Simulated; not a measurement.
**SnPt3: 6 runs along one coordinate**

System: SnPt3 (Cmmm, 4 atoms in the cell).
Method: Kohn-Sham DFT of a periodic cell, PBEsol, built-in PAW, no spin polarisation.

The 6 runs differ only in the geometry, by a strain of the cell at fixed fractional positions. Against run 4, the strain is εxy = η. The structure derives from an entry of the Crystallography Open Database.

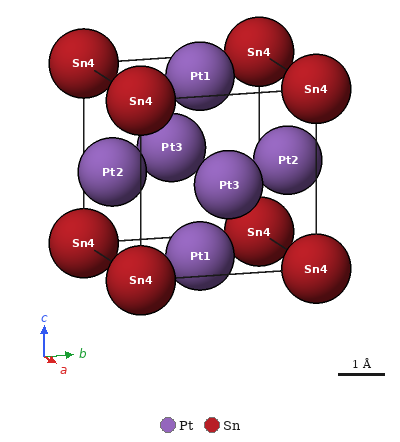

Figure 1. The structure of run 4 (spheres-only view of the cell of the calculation, seen slightly off an axis; atoms are numbered from 1 in the order of the input). An atom can appear more than once, as a periodic image.

### Input of run 4
```yaml
crystal:
  lattice:
    - [4.0, 0.02, 0.0]
    - [0.02, 4.0, 0.0]
    - [0.0, 0.0, 4.0]
  atoms:
    - { symbol: Pt, position: [0.5, 0.5, 0.0] }
    - { symbol: Pt, position: [0.5, 0.0, 0.5] }
    - { symbol: Pt, position: [0.0, 0.5, 0.5] }
    - { symbol: Sn, position: [0.0, 0.0, 0.0] }
hamiltonian:
  xc: pbesol
  pseudopotentials: { kind: paw }
kpoints:
  mp_grid: { grid: [6, 6, 6] }
scf:
  occupations: { method: fermi_dirac, width: 0.05 }
output:
  forces: true
  stress: true
  eigenvalues: true
```

Command:
```bash
dft run input.yaml --threads 2 --pin off --max-ram 5632MiB --backend cpu --events-out ev --progress --plain --runs-dir out
```

Lattice vectors (Å) and fractional positions of run 4:
```
   4.000000    0.020000    0.000000
   0.020000    4.000000    0.000000
   0.000000    0.000000    4.000000
Pt  0.500000  0.500000  0.000000
Pt  0.500000  0.000000  0.500000
Pt -0.000000  0.500000  0.500000
Sn  0.000000  0.000000  0.000000
```

Run 2 differs from it as follows:
```diff
-    - [4.0, 0.02, 0.0]
-    - [0.02, 4.0, 0.0]
+    - [4.0, -0.04, 0.0]
+    - [-0.04, 4.0, 0.0]
```

### Results, with one run withheld

| run | strain parameter η (%) | free energy per atom, from the lowest run given (meV) | pressure (GPa) |
| --- | --- | --- | --- |
| 1 | −2.5001 | 6.36 | 1.58 |
| 2 | −1.5000 | ? | ? |
| 3 | −1.0000 | 0.00 | 1.18 |
| 4 | 0.0000 | 0.00 | 1.18 |
| 5 | 0.5000 | 1.26 | 1.26 |
| 6 | 1.5000 | 6.36 | 1.58 |

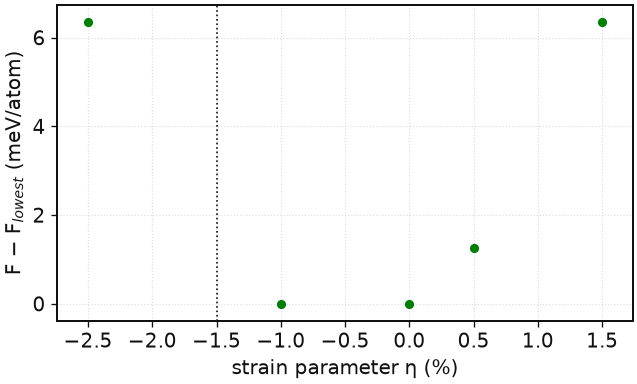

Figure 2. Free energy per atom of the runs given; the dotted line marks run 2.

Fit the runs given and predict run 2.

A cubic polynomial in the coordinate, fitted to the 5 runs given, misses them by at most 0.01 meV per atom. With x = η + 0.3000, it reads F = −0.35958 + 0.67096 x + 1.6975 x² + 0.0019597 x³ (meV per atom). At run 2 it gives 1.28 meV per atom, and the run itself gives 1.26. The fit has its minimum at η = −0.4977 %.

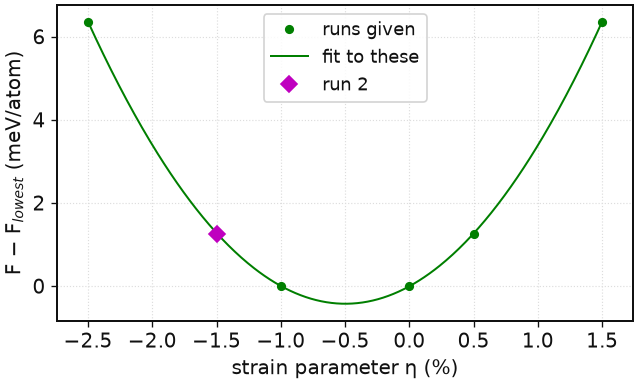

Figure 3. The fit and the withheld run.

### Output, shortened to warnings, some set-up lines, iterations and results (run 2)
```
Basis set: ecut = 420 eV, 1257 PW (Γ), exchange–correlation on 54×54×54 points (8 copies of the dense FFT grid, shifted against one another)
Symmetry: 8 space group operations
k-points: 52 of 216
Initial density: superposition of atomic densities (neutral atoms: chi_scale 0, normalization atom), corrected by the library's trained network
[...]
SCF iter   1: F=—  HF=-43102.816423 eV  |F-HF|=—  |Δ(HF+E_count)|=         —  Δρ=4.82e-3  dr2=9.27e-3  ethr=1.77e-3  ⟨swp⟩=6.4  Hψ=8194  notcnv=0
SCF iter   2: F=—  HF=-43102.814734 eV  |F-HF|=—  |Δ(HF+E_count)|=   1.69e-3  Δρ=2.55e-3  dr2=2.69e-3  ethr=1.36e-5  ⟨swp⟩=2.2  Hψ=3648  notcnv=0  defer=25
SCF iter   3: F=—  HF=-43102.814126 eV  |F-HF|=—  |Δ(HF+E_count)|=   6.08e-4  Δρ=4.82e-4  dr2=2.35e-4  ethr=3.95e-6  ⟨swp⟩=2.0  Hψ=3082  notcnv=0  defer=25
SCF iter   4: F=—  HF=-43102.814066 eV  |F-HF|=—  |Δ(HF+E_count)|=   6.05e-5  Δρ=1.27e-4  dr2=2.18e-5  ethr=3.46e-7  ⟨swp⟩=2.3  Hψ=2637  notcnv=0  defer=25
SCF iter   5: F=—  HF=-43102.814083 eV  |F-HF|=—  |Δ(HF+E_count)|=   1.74e-5  Δρ=3.46e-5  dr2=1.10e-6  ethr=3.20e-8  ⟨swp⟩=2.1  Hψ=2810  notcnv=0  defer=25
SCF iter   6: F=-43102.814083 eV  HF=-43102.814083 eV  |F-HF|=8.35e-9  |Δ(HF+E_count)|=   3.36e-7  Δρ=6.78e-6  dr2=2.66e-8  ethr=1.47e-10  ⟨swp⟩=7.0  Hψ=9771  notcnv=0
SCF 1 converged in 6 iterations: F = -43102.814083 eV  dr2 = 2.66e-8
SCF converged after 6 iterations
Free energy (F): -43102.814083 eV
Harris-Foulkes:  -43102.814083 eV  (|F-HF|=8.35e-9)
Internal energy: -43102.806141 eV  (E = F + TS)
E sigma→0 (E₀):  -43102.810112 eV
Entropy (-TS):   -0.007942 eV (-1.986 meV/atom)
Fermi energy:    21.652494 eV
--- Per-component energies (eV) ---
  E_band       = -429.666201
  E_kinetic    = 2109.188709
  E_local      = -5170.721444  (includes V_loc(G=0)·N_el)
  E_nonlocal   = 581.022992
  E_hartree    = 2147.218885
  E_xc         = -1161.784481
  E_vxc        = -1006.648889  (∫ρ·V_xc dr)
  E_paw        = -32020.300966  (= ΣΔE_a)
  E_vpaw       = -1236.938532  (= ΣTr[D̂ρ^β])
  E_aug_tail   = 0.000581  (compensation charges beyond the density's cutoff)
  E_ewald      = -9588.576200
  E_core_change = 1.145783  (= ΣΔE_core)
  E_smearing   = -0.007942  (= −TS)
  E_closure    = 0.000000  (closes the sum)
  Σ components = -43102.814083   (vs F -43102.814083, Δ=0.00e0)
--- Forces (eV/Å), atoms counted from 1 ---
  atom   1  Pt    -0.00000000     0.00000000     0.00000000
  atom   2  Pt    -0.00000000     0.00000000     0.00000000
  atom   3  Pt    -0.00000000     0.00000000    -0.00000000
  atom   4  Sn    -0.00000000     0.00000000    -0.00000000
  max |Σ_I F_I| component: 2.24e-28 eV/Å
--- Stress (GPa, compression-positive) ---
        1.321210       1.669881       0.000000
        1.669881       1.321210       0.000000
        0.000000       0.000000       1.140215
  P = ⅓ Tr σ = 1.2609 GPa (12.609 kbar)
```

Notes: Spin–orbit coupling is left out, which matters for Pt.

Time and hardware: 6 timed runs behind this (PBEsol single point; inputs of 4 atoms) needed 1.8 to 2.3 s of wall time each (median 2 s), on 2 threads of Intel Xeon 6975P-C (Granite Rapids). The hosts were shared, so the times are rough. The program was a development build.
